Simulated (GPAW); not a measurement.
# A GW chain in GPAW: FeAs2 (Lollingite)

Aim: the G0W0 gap of FeAs2 (Lollingite) on LDA, step by step.

Method: LDA and many-body steps on it, plane waves, in GPAW 26.7.0.

**What was measured.**

- Gap 0.2 eV: transport gap from activated resistivity above 200 K, current along a; electrical resistivity, Arrhenius fit; bulk crystal (single crystal grown by chemical vapor transport) (“Huge Thermoelectric Power Factor: FeSb2 versus FeAs2 and RuSb2”, 2009, arxiv:0910.0784).

## Step 1: Starting point

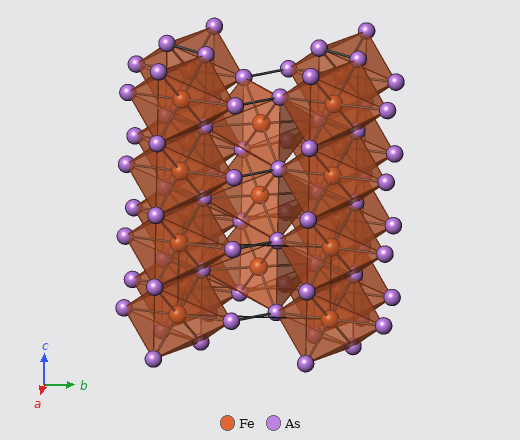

Start, viewed slightly off an axis; iron orange, arsenic purple. 1×1×3 cells are drawn. Some periodic images of atoms are drawn too.

Structure file:

```cif
data_structure
_symmetry_space_group_name_H-M 'Pnnm'
_symmetry_Int_Tables_number 58
_cell_length_a 5.3012
_cell_length_b 5.9858
_cell_length_c 2.8822
_cell_angle_alpha 90.000
_cell_angle_beta 90.000
_cell_angle_gamma 90.000
_cell_volume 91.46
loop_
_atom_site_label
_atom_site_type_symbol
_atom_site_symmetry_multiplicity
_atom_site_Wyckoff_symbol
_atom_site_fract_x
_atom_site_fract_y
_atom_site_fract_z
_atom_site_occupancy
Fe1 Fe 2 a 0.00000 0.00000 0.00000 1
As1 As 4 g 0.17630 0.36240 0.00000 1
```

The cell and positions come from the Crystallography Open Database and are kept as given unless a step says otherwise.

## Step 2: Ground state

This step: GPAW 26.7.0; DFT, LDA, plane waves, PAW.

The ground-state density comes first.

Contents of run.py:

```python
import json
import numpy as np
from gpaw.mpi import world
from ase import Atoms
from gpaw import GPAW, PW, FermiDirac

atoms = Atoms(['Fe', 'Fe', 'As', 'As', 'As', 'As'],
    cell=[[5.3012000000, 0.0000000000, 0.0000000000],
      [0.0000000000, 5.9858000000, 0.0000000000],
      [0.0000000000, 0.0000000000, 2.8822000000]],
    scaled_positions=[[0.0000000000, 0.0000000000, 0.0000000000],
      [0.5000000000, 0.5000000000, 0.5000000000],
      [0.1763000000, 0.3624000000, 0.0000000000],
      [0.8237000000, 0.6376000000, 0.0000000000],
      [0.6763000000, 0.1376000000, 0.5000000000],
      [0.3237000000, 0.8624000000, 0.5000000000]],
    pbc=(True, True, True))
calc = GPAW(mode=PW(600),
    xc='LDA',
    kpts={'size': (4, 4, 8), 'gamma': True},
    occupations=FermiDirac(0.001),
    nbands=-9,
    convergence={'density': 1e-6, 'bands': -3},
    maxiter=100,
    txt='gs.txt')
atoms.calc = calc
res = {'energy': atoms.get_potential_energy()}
kpts = calc.get_ibz_k_points()
res['kpts'] = kpts
res['eigenvalues'] = [calc.get_eigenvalues(kpt=k) for k in range(len(kpts))]
res['n_electrons'] = calc.get_number_of_electrons()
calc.write('gs.gpw')

if world.rank == 0:
    with open('result.json', 'w') as f:
        json.dump(res, f, default=lambda x: x.tolist())
```

Started as:

```console
mpirun -n 4 gpaw python run.py
```

The program printed:

```text
__  _  _
 | _ |_)|_||  |
 |__||  | ||/\| - 26.7.0

Input parameters:
  mode=PW(ecut=600.0),
  convergence={'density': 1e-06, 'bands': -3},
  kpts=MonkhorstPack(size=(4, 4, 8), gamma=True),
  maxiter=100,
  nbands=-9,
  occupations=Occupations(name='fermi-dirac', width=0.001, fixmagmom=False),
  xc=XC(name='LDA')
  [... matrices ...]
Diagonalizing LCAO Hamiltonian
Converting LCAO to pw mode
     .------------.
    /|            |
   / |            |
  /  |   As       |
 *   .---Fe-------.
 |  /     As  As /
 | /            /
 |/  As        /
 Fe-----------*

Atoms  # Å, Bohr magnetons
|   | symbol |        x |        y |        z |    initial magnetic moments |
| 0 |     Fe | 0.000000 | 0.000000 | 0.000000 | ( 0.0000,  0.0000,  0.0000) |
| 1 |     Fe | 2.650600 | 2.992900 | 1.441100 | ( 0.0000,  0.0000,  0.0000) |
| 2 |     As | 0.934602 | 2.169254 | 0.000000 | ( 0.0000,  0.0000,  0.0000) |
| 3 |     As | 4.366598 | 3.816546 | 0.000000 | ( 0.0000,  0.0000,  0.0000) |
| 4 |     As | 3.585202 | 0.823646 | 1.441100 | ( 0.0000,  0.0000,  0.0000) |
| 5 |     As | 1.715998 | 5.162154 | 1.441100 | ( 0.0000,  0.0000,  0.0000) |

Unit cell  # Å
| periodic |        x |        y |        z |  lengths |    angles |
|      yes | 5.301200 | 0.000000 | 0.000000 | 5.301200 | 90.000000 |
|      yes | 0.000000 | 5.985800 | 0.000000 | 5.985800 | 90.000000 |
|      yes | 0.000000 | 0.000000 | 2.882200 | 2.882200 | 90.000000 |

Number of symmetries: 4
Symmetry operations  # r_c * U_cc + t_c -> r_c
|   | kind |            matrix            |
| 0 |  E   |  1, 0, 0,  0, 1, 0,  0, 0, 1 |
| 1 |  σ   |  1, 0, 0,  0, 1, 0,  0, 0,-1 |
| 2 |  C2  | -1, 0, 0,  0,-1, 0,  0, 0, 1 |
| 3 |  i   | -1, 0, 0,  0,-1, 0,  0, 0,-1 |

BZ-sampling:
  Number of BZ points: 128
  Number of IBZ points: 50

  Monkhorst-Pack size: [4, 4, 8]
  Monkhorst-Pack shift: [0.125, 0.125, 0.0625]

K-points  # in reciprocal-cell coordinates
|     |                                coordinates |     weight |
|   0 | (  0.00000000,   0.00000000,   0.00000000) | 0.00781250 |
|   1 | (  0.00000000,   0.00000000,   0.12500000) | 0.01562500 |
|   2 | (  0.00000000,   0.00000000,   0.25000000) | 0.01562500 |
|   3 | (  0.00000000,   0.00000000,   0.37500000) | 0.01562500 |
|   4 | (  0.00000000,   0.00000000,   0.50000000) | 0.00781250 |
|   5 | (  0.00000000,   0.25000000,   0.00000000) | 0.01562500 |
|   6 | (  0.00000000,   0.25000000,   0.12500000) | 0.03125000 |
|   7 | (  0.00000000,   0.25000000,   0.25000000) | 0.03125000 |
|   8 | (  0.00000000,   0.25000000,   0.37500000) | 0.03125000 |
|   9 | (  0.00000000,   0.25000000,   0.50000000) | 0.01562500 |
| ... |                                            |            |
|  49 | (  0.50000000,   0.50000000,   0.50000000) | 0.00781250 |

Plane wave coefficients: 3076
Cutoff: 600.0 eV

Spin-components: 1 (collinear spins)
Bands:           27
Projectors:      32
Spin-degeneracy: 2
Datatype:        complex128

  Storage: CPU
  Wave functions: 65_080_800 bytes (16_270_200 per core)
  Projectors: 62_670_400 bytes (15_667_600 per core)
  [... matrices ...]
Parallelization:
  kpt:    4
  domain: 1
  band:   1

Density:
  Valence electrons: 36.0
  Components: 1
  Grid points: [30 35 18]
  Charge: 0.0  # |e|

Potential:
  Grid points: [30 35 18]

species:
  Fe:
    name:    Iron
    Z:       26.0
    valence: 8
    core:    18
    charge:  0.0  # [|e|]
    compensation charges:
      type: gauss
      rc: 0.33  # [Å]
      lmax: 2
    cutoffs:
      filter: 2.06  # [Å]
      core: 2.67  # [Å]
    projectors
    | kind |    occ | energy [eV] | rcut [Å] |
    |   4s |  2.000 |      -5.481 |    1.164 |
    |   4p |  0.000 |      -1.431 |    1.058 |
    |   3d |  6.000 |      -7.753 |    1.058 |
    |    s |        |      21.730 |    1.164 |
    |    p |        |      25.780 |    1.058 |
    |    d |        |      19.459 |    1.058 |

    Using partial waves for Fe as LCAO basis

  As:
    name:    Arsenic
    Z:       33.0
    valence: 5
    core:    28
    charge:  0.0  # [|e|]
    compensation charges:
      type: gauss
      rc: 0.33  # [Å]
      lmax: 2
    cutoffs:
      filter: 1.87  # [Å]
      core: 2.96  # [Å]
    projectors
    | kind |    occ | energy [eV] | rcut [Å] |
    |   4s |  2.000 |     -14.691 |    1.058 |
    |   4p |  3.000 |      -5.342 |    1.058 |
    |    s |        |      12.520 |    1.058 |
    |    p |        |      21.869 |    1.058 |
    |    d |        |       0.000 |    1.058 |

    Using partial waves for As as LCAO basis

Reference energy: -314795.510037  # eV

eigensolver:
  PPCG
  Converge bands: -3
  niter=2

density mixing:
  MSR1-Mixer
  Pratt-step length: 0.05
  Maximum mixing coefficient: 0.75
  Old densities: 10
  SVD Regularization: 0.005
  Good broyden scale: 1.0
  Trust region scale: 1.0
  Backstep threshold: 4.0
  History deletion threshold: 6.0
  Fourier metric: weight=20.0, sigma=0.015

occupation numbers:
  Fermi-Dirac:
    width: 0.0010  # eV

poisson solver:
  ecut: 4800.0  # eV

xc functional:
  name: None

Initialization done in: 1.662 s

convergence criteria:
- Maximum integral of absolute [dens]ity change: 1e-06 electrons / valence electron
- Maximum [total energy] change in last 3 cyles: 0.0005 eV / valence electron
- Maximum integral of absolute [eigenst]ate change: 4e-08 eV^2 / valence electron
maximum number of iterations: 100

SCF iterations
|iter     |     time |      energy | eigst |  dens |
|iter:   1|  |  -47.255026 | +0.75 |       |
|iter:   2|  |  -45.346055 | -0.74 | -0.77 |
|iter:   3|  |  -44.705140 | -1.17 | -0.97 |
|iter:   4|  |  -44.304513 | -1.87 | -1.13 |
|iter:   5|  |  -44.115026 | -1.85 | -1.33 |
|iter:   6|  |  -44.144888 | -2.07 | -1.81 |
|iter:   7|  |  -44.107855 | -2.32 | -1.74 |
|iter:   8|  |  -44.104435 | -3.02 | -2.02 |
|iter:   9|  |  -44.104856c| -3.86 | -2.48 |
|iter:  10|  |  -44.104893c| -4.48 | -2.84 |
|iter:  11|  |  -44.104891c| -5.20 | -3.59 |
|iter:  12|  |  -44.104892c| -5.69 | -3.98 |
|iter:  13|  |  -44.104892c| -6.19 | -4.27 |
|iter:  14|  |  -44.104892c| -6.73 | -4.66 |
|iter:  15|  |  -44.104892c| -7.10 | -5.27 |
|iter:  16|  |  -44.104892c| -7.43c| -5.68 |
|iter:  17|  |  -44.104892c| -7.65c| -6.04c|

Converged in 17 steps
SCF loop duration: 33.011 s (1.942 s/step)
Energy contributions relative to reference atoms: (reference = -314795.510037)
  [... matrices ...]
Energy contributions:
  Kinetic:          48.216673
  Coulomb:         -42.408469
  Zero:              0.100806
  External:          0.000000
  Xc:              -50.013903
  Entropy:          -0.000000
  Spinorbit:         0.000000
  ----------------------------
  Free energy:     -44.104892
  Extrapolated:    -44.104892

dipole moment: (-13.021592, -14.703208, -26.250768)  # |e|*Ang

Fermi level: 8.798
Eigenvalues  # (at kpt = [0.000, 0.000, 0.000])
| band index |      eig [eV] | occ [0-2] |
|          0 |        -5.750 |     2.000 |
|        ... |               |           |
|         10 |         6.980 |     2.000 |
|         11 |         7.368 |     2.000 |
|         12 |         7.536 |     2.000 |
|         13 |         7.553 |     2.000 |
|         14 |         8.070 |     2.000 |
|         15 |         8.422 |     2.000 |
|         16 |         8.473 |     2.000 |
|         17 |         8.558 |     2.000 |
|         18 |        10.237 |     0.000 |
[...]
|         22 |        13.372 |     0.000 |
|         23 |        13.555 |     0.000 |
|         24 |        15.014 |     0.000 |
|         25 |        15.029 |     0.000 |
|         26 |        15.320 |     0.000 |

Gap: 0.265 eV
Transition (v -> c):
  (s=0, k=11, n=17, [0.00, 0.50, 0.12]) -> (s=0, k=2, n=18, [0.00, 0.00, 0.25])
Direct/indirect transitions are different
Direct gap: 0.426 eV
Transition at: (s=0, k=7, n=17, [0.00, 0.25, 0.25])
# Writing to gs.gpw (mode='')
  [... matrices ...]
```

The job ended after 36 s (4 MPI ranks of Arm Neoverse V1, shared host; peak memory 0.81 GiB).

This step gave:

| Quantity | Value |
| --- | --- |
| total energy | -44.10 eV |
| gap | 0.2645 eV |
| k of the valence top | 0, 0.5, 0.125 |
| k of the conduction bottom | 0, 0, 0.25 |
| least direct gap | 0.4265 eV |

The gap is indirect, with the least direct gap 0.16 eV higher.

## Step 3: Bands along the symmetry lines

Levels along a band path, at the cheap level, show where the edges lie and whether the meshes to come will hold them.

Contents of run.py:

```python
import json
import numpy as np
from gpaw.mpi import world
from gpaw import GPAW

path = [[0.000000, 0.000000, 0.000000],
    [0.062500, 0.000000, 0.000000],
    [0.125000, 0.000000, 0.000000],
    [0.187500, 0.000000, 0.000000],
    [0.250000, 0.000000, 0.000000],
    [0.312500, 0.000000, 0.000000],
    [0.375000, 0.000000, 0.000000],
    [0.437500, 0.000000, 0.000000],
    [0.500000, 0.000000, 0.000000],
    [0.500000, 0.062500, 0.000000],
    [0.500000, 0.125000, 0.000000],
    [0.500000, 0.187500, 0.000000],
    [0.500000, 0.250000, 0.000000],
    [0.500000, 0.312500, 0.000000],
    [0.500000, 0.375000, 0.000000],
    [0.500000, 0.437500, 0.000000],
    [0.500000, 0.500000, 0.000000],
    [0.437500, 0.500000, 0.000000],
    [0.375000, 0.500000, 0.000000],
    [0.312500, 0.500000, 0.000000],
    [0.250000, 0.500000, 0.000000],
    [0.187500, 0.500000, 0.000000],
    [0.125000, 0.500000, 0.000000],
    [0.062500, 0.500000, 0.000000],
    [0.000000, 0.500000, 0.000000],
    [0.000000, 0.437500, 0.000000],
    [0.000000, 0.375000, 0.000000],
    [0.000000, 0.312500, 0.000000],
    [0.000000, 0.250000, 0.000000],
    [0.000000, 0.187500, 0.000000],
    [0.000000, 0.125000, 0.000000],
    [0.000000, 0.062500, 0.000000],
    [0.000000, 0.000000, 0.000000],
    [0.000000, 0.000000, 0.062500],
    [0.000000, 0.000000, 0.125000],
    [0.000000, 0.000000, 0.187500],
    [0.000000, 0.000000, 0.250000],
    [0.000000, 0.000000, 0.312500],
    [0.000000, 0.000000, 0.375000],
    [0.000000, 0.000000, 0.437500],
    [0.000000, 0.000000, 0.500000],
    [0.062500, 0.000000, 0.500000],
    [0.125000, 0.000000, 0.500000],
    [0.187500, 0.000000, 0.500000],
    [0.250000, 0.000000, 0.500000],
    [0.312500, 0.000000, 0.500000],
    [0.375000, 0.000000, 0.500000],
    [0.437500, 0.000000, 0.500000],
    [0.500000, 0.000000, 0.500000],
    [0.500000, 0.062500, 0.500000],
    [0.500000, 0.125000, 0.500000],
    [0.500000, 0.187500, 0.500000],
    [0.500000, 0.250000, 0.500000],
    [0.500000, 0.312500, 0.500000],
    [0.500000, 0.375000, 0.500000],
    [0.500000, 0.437500, 0.500000],
    [0.500000, 0.500000, 0.500000],
    [0.437500, 0.500000, 0.500000],
    [0.375000, 0.500000, 0.500000],
    [0.312500, 0.500000, 0.500000],
    [0.250000, 0.500000, 0.500000],
    [0.187500, 0.500000, 0.500000],
    [0.125000, 0.500000, 0.500000],
    [0.062500, 0.500000, 0.500000],
    [0.000000, 0.500000, 0.500000],
    [0.000000, 0.437500, 0.500000],
    [0.000000, 0.375000, 0.500000],
    [0.000000, 0.312500, 0.500000],
    [0.000000, 0.250000, 0.500000],
    [0.000000, 0.187500, 0.500000],
    [0.000000, 0.125000, 0.500000],
    [0.000000, 0.062500, 0.500000],
    [0.000000, 0.000000, 0.500000],
    [0.500000, 0.000000, 0.000000],
    [0.500000, 0.000000, 0.062500],
    [0.500000, 0.000000, 0.125000],
    [0.500000, 0.000000, 0.187500],
    [0.500000, 0.000000, 0.250000],
    [0.500000, 0.000000, 0.312500],
    [0.500000, 0.000000, 0.375000],
    [0.500000, 0.000000, 0.437500],
    [0.500000, 0.000000, 0.500000],
    [0.000000, 0.500000, 0.000000],
    [0.000000, 0.500000, 0.062500],
    [0.000000, 0.500000, 0.125000],
    [0.000000, 0.500000, 0.187500],
    [0.000000, 0.500000, 0.250000],
    [0.000000, 0.500000, 0.312500],
    [0.000000, 0.500000, 0.375000],
    [0.000000, 0.500000, 0.437500],
    [0.000000, 0.500000, 0.500000],
    [0.500000, 0.500000, 0.000000],
    [0.500000, 0.500000, 0.062500],
    [0.500000, 0.500000, 0.125000],
    [0.500000, 0.500000, 0.187500],
    [0.500000, 0.500000, 0.250000],
    [0.500000, 0.500000, 0.312500],
    [0.500000, 0.500000, 0.375000],
    [0.500000, 0.500000, 0.437500],
    [0.500000, 0.500000, 0.500000]]
calc = GPAW('gs.gpw').fixed_density(kpts=path,
    symmetry='off',
    nbands=28,
    convergence={'bands': 24},
    txt='bands.txt')
res = {}
kpts = calc.get_ibz_k_points()
res['kpts'] = kpts
res['eigenvalues'] = [calc.get_eigenvalues(kpt=k) for k in range(len(kpts))]
res['n_electrons'] = calc.get_number_of_electrons()

if world.rank == 0:
    with open('result.json', 'w') as f:
        json.dump(res, f, default=lambda x: x.tolist())
```

Started as:

```console
mpirun -n 4 gpaw python run.py
```

The program printed:

```text
Diagonalizing LCAO Hamiltonian
Converting LCAO to pw mode
convergence criteria:
- Maximum integral of absolute [eigenst]ate change: 4e-08 eV^2 / valence electron
maximum number of iterations: 100

SCF iterations
|iter     |     time |      energy | eigst |  dens |
|iter:   1|  |             | +0.93 |       |
|iter:   2|  |             | -1.54 |       |
|iter:   3|  |             | -2.36 |       |
[...]
|iter:  18|  |             | -7.07 |       |
|iter:  19|  |             | -7.24 |       |
|iter:  20|  |             | -7.42c|       |
SCF steps: 20
  __  _  _
 | _ |_)|_||  |
 |__||  | ||/\| - 26.7.0

Input parameters:
  mode=PW(ecut=600.0),
  convergence={'bands': 24},
  gpts=array([30, 35, 18]),
  kpts=KPoints(kpts=array([[0.    , 0.    , 0.    ],
         [0.0625, 0.    , 0.    ],
         [0.125 , 0.    , 0.    ],
         [0.1875, 0.    , 0.    ],
         [0.25  , 0.    , 0.    ],
         [0.3125, 0.    , 0.    ],
         [0.375 , 0.    , 0.    ],
[...]
[0.5   , 0.0625, 0.    ],
[...]
[0.5   , 0.1875, 0.    ],
[...]
[0.5   , 0.3125, 0.    ],
[...]
[0.    , 0.    , 0.0625],
[...]
[0.    , 0.    , 0.1875],
[...]
[0.    , 0.    , 0.3125],
[...]
[0.1875, 0.5   , 0.5   ],
[...]
[0.0625, 0.5   , 0.5   ],
[...]
[0.    , 0.1875, 0.5   ],
[...]
[0.    , 0.0625, 0.5   ],
[...]
[0.5   , 0.5   , 0.25  ],
         [0.5   , 0.5   , 0.3125],
         [0.5   , 0.5   , 0.375 ],
         [0.5   , 0.5   , 0.4375],
         [0.5   , 0.5   , 0.5   ]])),
  maxiter=100,
  nbands=28,
  occupations=Occupations(name='fermi-dirac', width=0.001, fixmagmom=False),
  parallel={},
  symmetry=Symmetry(point_group=False, time_reversal=False),
  xc=XC(name='LDA')
```

Run time: 72 s. Hardware: 4 MPI ranks; peak memory 1 GiB.

Numbers from this step:

| Item | Value |
| --- | --- |
| gap | 0.2335 eV |
| k of the valence top | 0, 0.5, 0.1875 |
| k of the conduction bottom | 0, 0, 0.3125 |
| least direct gap | 0.5751 eV |

The gap is 0.234 eV, −0.031 eV from the run before at this level.

Electronic bands along the path, in eV, zero at the top of the highest filled band:

```tsv
point	band 15	band 16	band 17	band 18	band 19	band 20	band 21	band 22
Γ	-0.56	-0.21	-0.16	-0.07	1.61	2.47	4.21	4.72
X	-0.59	-0.59	-0.16	-0.16	3.16	3.16	3.60	3.60
S	-1.05	-1.05	-0.11	-0.11	1.33	1.33	4.33	4.33
Y	-0.24	-0.24	-0.20	-0.20	2.40	2.40	2.92	2.92
Γ	-0.56	-0.21	-0.16	-0.07	1.61	2.47	4.21	4.72
Z	-0.93	-0.93	-0.33	-0.33	0.52	0.52	1.86	1.86
U	-0.91	-0.91	-0.45	-0.45	0.78	0.78	1.76	1.76
R	-0.80	-0.80	-0.04	-0.04	0.55	0.55	2.44	2.44
T	-0.94	-0.94	-0.40	-0.40	0.49	0.49	0.86	0.86
Z	-0.93	-0.93	-0.33	-0.33	0.52	0.52	1.86	1.86
jump to X	-0.59	-0.59	-0.16	-0.16	3.16	3.16	3.60	3.60
U	-0.91	-0.91	-0.45	-0.45	0.78	0.78	1.76	1.76
jump to Y	-0.24	-0.24	-0.20	-0.20	2.40	2.40	2.92	2.92
T	-0.94	-0.94	-0.40	-0.40	0.49	0.49	0.86	0.86
jump to S	-1.05	-1.05	-0.11	-0.11	1.33	1.33	4.33	4.33
R	-0.80	-0.80	-0.04	-0.04	0.55	0.55	2.44	2.44
```

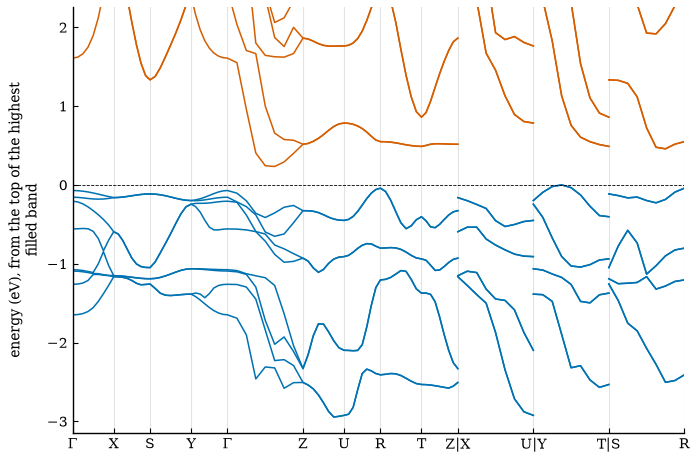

Electronic bands along the path; lines of filled and empty bands in two colours.

## Step 4: Empty states on the mesh, 4×4×6 mesh, 118 bands

The sums over transitions need many empty states on a uniform mesh; this step solves for them.

Contents of run.py:

```python
import json
import numpy as np
from gpaw.mpi import world
from gpaw import GPAW

calc = GPAW('gs.gpw').fixed_density(kpts={'size': (4, 4, 6), 'gamma': True},
    nbands=137,
    convergence={'bands': 118},
    txt='nscf.txt')
calc.write('full.gpw', mode='all')
res = {}
kpts = calc.get_ibz_k_points()
res['kpts'] = kpts
res['eigenvalues'] = [calc.get_eigenvalues(kpt=k) for k in range(len(kpts))]
res['n_electrons'] = calc.get_number_of_electrons()

if world.rank == 0:
    with open('result.json', 'w') as f:
        json.dump(res, f, default=lambda x: x.tolist())
```

Started as:

```console
mpirun -n 4 gpaw python run.py
```

The program printed:

```text
Diagonalizing LCAO Hamiltonian
Converting LCAO to pw mode
convergence criteria:
- Maximum integral of absolute [eigenst]ate change: 4e-08 eV^2 / valence electron
maximum number of iterations: 100

SCF iterations
|iter     |     time |      energy | eigst |  dens |
|iter:   1|  |             | +4.13 |       |
|iter:   2|  |             | +3.00 |       |
|iter:   3|  |             | +1.83 |       |
[...]
|iter:  17|  |             | -7.13 |       |
|iter:  18|  |             | -7.31 |       |
|iter:  19|  |             | -7.57c|       |
SCF steps: 19
  __  _  _
 | _ |_)|_||  |
 |__||  | ||/\| - 26.7.0

Input parameters:
  mode=PW(ecut=600.0),
  convergence={'bands': 118},
  gpts=array([30, 35, 18]),
  kpts=MonkhorstPack(size=(4, 4, 6), gamma=True),
  maxiter=100,
  nbands=137,
  occupations=Occupations(name='fermi-dirac', width=0.001, fixmagmom=False),
  parallel={},
  xc=XC(name='LDA')
# Writing to full.gpw (mode='all')
  [... matrices ...]

timing:  # [seconds]
  Total: 0.114  # ━━━━━━━━━━━━━━━━━━━━━━━━━━━━━━━━━━━━━━━━━━━━━━━━━━━━━━━━━━━
```

It took 2.8 min on 4 MPI ranks; peak memory 1.1 GiB.

Numbers from this step:

- gap: 0.2474 eV
- k of the valence top: 0, 0.5, 0.1667
- k of the conduction bottom: 0, 0, 0.3333
- least direct gap: 0.4546 eV
- k points computed: 40
- lowest point of the top converged band, above the valence top: 47.45 eV

On this mesh the gap is 0.247 eV.

[end of part 1 of 2]

[Paths, hosts, dates, memory and timing lines, banners, echoed tables and standing remarks are left out of the program output.]

[Logs are printed without paths, hosts, clocks, repeated set-up lines and the standing remarks that a program may print on its own settings, such as how far it seeks lower states.]

[Runs of the session that timed out or met a known fault of the program may be left out.]

[Hosts, paths, dates, database ids (printed as entryN), source tags and the programs' standing remarks are cut or masked in the printed files.]
